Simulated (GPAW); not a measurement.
Consider K on a Na site in NaTiS2.

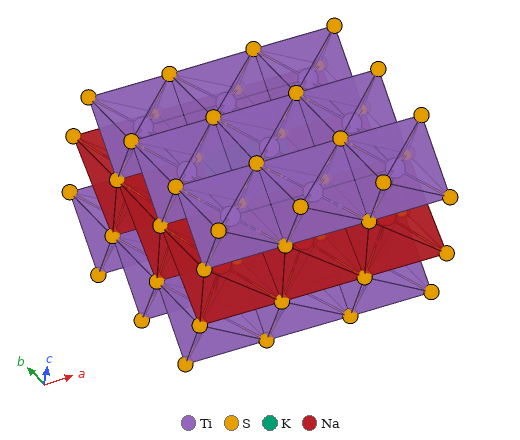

The structure (titanium purple, sulfur orange, potassium teal, sodium red). Some periodic images of atoms are drawn too.

```
Ti S K Na
1.0
    -3.46900    6.00848    0.00000
    -3.46900   -6.00848    0.00000
     0.00000    4.00566    6.86000
Ti S K Na
4 8 1 3
Direct
  0.99924 0.00094 0.99883
  0.00037 0.50133 0.99964
  0.50020 0.50041 0.99997
  0.50038 0.00049 0.00018
  0.26235 0.73834 0.21346
  0.25789 0.23290 0.20685
  0.76739 0.23470 0.20808
  0.76785 0.74383 0.20751
  0.73792 0.26245 0.78665
  0.74045 0.76619 0.79137
  0.23324 0.76783 0.79182
  0.23351 0.25946 0.79109
  0.49999 0.50092 0.49794
  0.50002 0.00055 0.50008
  0.00016 0.00019 0.50005
  0.99993 0.50009 0.50016
```

Absorber: atom 13, with 3 S at 2.85 Å and 3 S at 2.86 Å (distorted octahedral; the defect atom itself). Method: GPAW, PBE, excited-electron core hole (neutral cell), 16-atom cell with 6.9 Å between holes, 3×3×3 k points, dipole transitions, Gaussian full width 0.9 eV up to 4 eV, rising linearly to 3.5 eV at 25 eV.

**Question.** Predict the near-edge structure at the K K edge.

Main maxima up to 25 eV above the zero (height): 2.4 eV (0.67), 4.1 eV (1.19), 7.4 eV (1.23), 11.0 eV (1.20) and 19.8 eV (1.62). A K edge sees empty p states on the absorber. The total-energy difference is 3621.93 eV. One term is added: -19.86 eV, since the hole is spin-paired here and a spin-polarised one costs that much less in the free atom (computed apart). The photon energy is then 3602.07 eV. The tabulated edge of the element is 3608.4 eV. The functional leaves an error of a few eV in such absolute values.

The K K spectrum (energy from the lowest empty level; intensity scaled to a mean of 1 over the first 20 eV):

| E (eV) | isotropic | ε ∥ x | ε ∥ z |
| --- | --- | --- | --- |
| -2.0 | 0.00 | 0.00 | 0.00 |
| -0.5 | 0.02 | 0.02 | 0.02 |
| 1.0 | 0.19 | 0.21 | 0.15 |
| 2.5 | 0.67 | 0.75 | 0.51 |
| 4.0 | 1.17 | 1.61 | 0.31 |
| 5.5 | 0.90 | 0.90 | 0.89 |
| 7.0 | 1.16 | 0.99 | 1.51 |
| 8.5 | 1.07 | 1.00 | 1.22 |
| 10.0 | 1.08 | 1.00 | 1.25 |
| 11.5 | 1.17 | 1.03 | 1.45 |
| 13.0 | 1.01 | 1.08 | 0.87 |
| 14.5 | 0.75 | 0.76 | 0.73 |
| 16.0 | 1.06 | 1.15 | 0.87 |
| 17.5 | 1.51 | 1.69 | 1.15 |
| 19.0 | 1.60 | 1.62 | 1.56 |
| 20.5 | 1.57 | 1.38 | 1.96 |
| 22.0 | 1.16 | 1.10 | 1.30 |
| 23.5 | 0.90 | 0.99 | 0.74 |
| 25.0 | 0.86 | 0.93 | 0.72 |

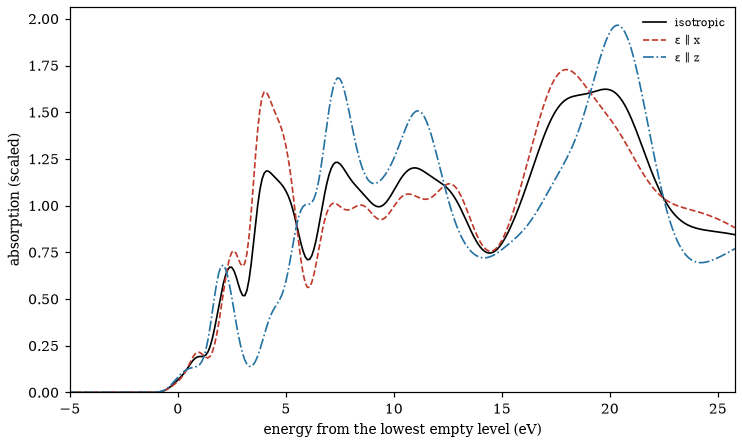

The K K edge.

The cell shows no gap over 0.35 eV; the host's own band filling, the defect's levels or the functional may be the cause. In so small a cell the defects form an ordered array, and no site is far from one. The mesh is coarse (0.36 Å⁻¹ between points), so small maxima may be mesh ripples. Lifetime broadening is put in by hand, and intensities beyond about 20 eV depend on it and on the partial waves.

Wall times of the underlying runs (GPAW, PBE, KNa3Ti4S8, 16 atoms, cutoff 400 eV), all on 4 MPI ranks of Arm Neoverse V2, shared host:

| run | k-mesh | spectrum's k-mesh | empty bands | core hole | wall time |
| --- | --- | --- | --- | --- | --- |
| SCF | 4×4×3 | – | – | – | 1.7 min |
| core-level spectrum | 3×3×2 | 3×3×3 | 155 | XCH | 3.2 min |

[Banner, clock and machine lines of the logs are left out without a mark of their own.]

[Logs are printed without paths, hosts, clocks, repeated set-up lines and the standing remarks that a program may print on its own settings, such as how far it seeks lower states.]

[Hosts, paths, dates, database ids (printed as entryN), source tags and the programs' standing remarks are cut or masked in the printed files.]

[Lists of maxima count a maximum above −3 eV only where it reaches 4 % of the highest in the window and stands out from its surroundings by 2 % of it (1.5 % where it reaches 55 %); shoulders and weaker maxima are passed over, and of the rest the first, up to two pre-edge ones and the few strongest are named.]
